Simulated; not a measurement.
# Which axis? Three views of ZrAs₂

ZrAs₂, orthorhombic, space group Pnma (No. 62); a = 6.712 Å, b = 3.643 Å and c = 8.945 Å. The picture shows the structure after relaxing cell and atoms with LDA.

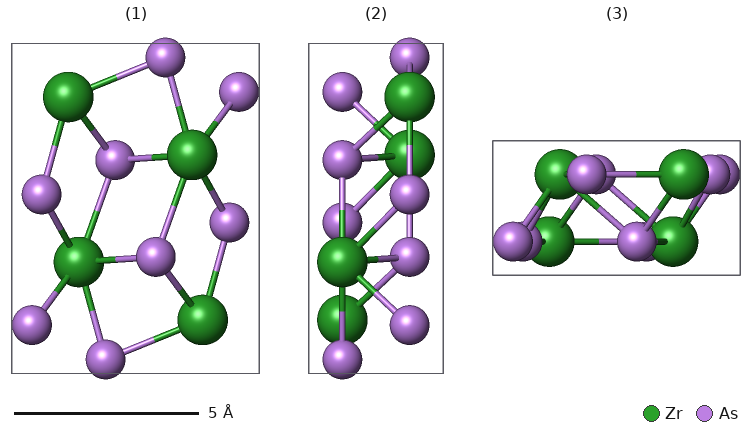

**Panel (1) looks down which axis?** Down b: its outline is spanned by a and c (6.71 by 8.94 Å), which the scale bar confirms.

**Panel (2) looks down which axis?** Down a: its outline is spanned by b and c (3.64 by 8.94 Å), which the scale bar confirms.

**Panel (3) looks down which axis?** Down c: its outline is spanned by a and b (6.71 by 3.64 Å), which the scale bar confirms.

Measured cost: 2.9 min on 4 threads of Arm Neoverse V1, shared host (cell relaxation, LDA, ZrAs2, 12 atoms, k-mesh 6×8×4, cutoff 420 eV).
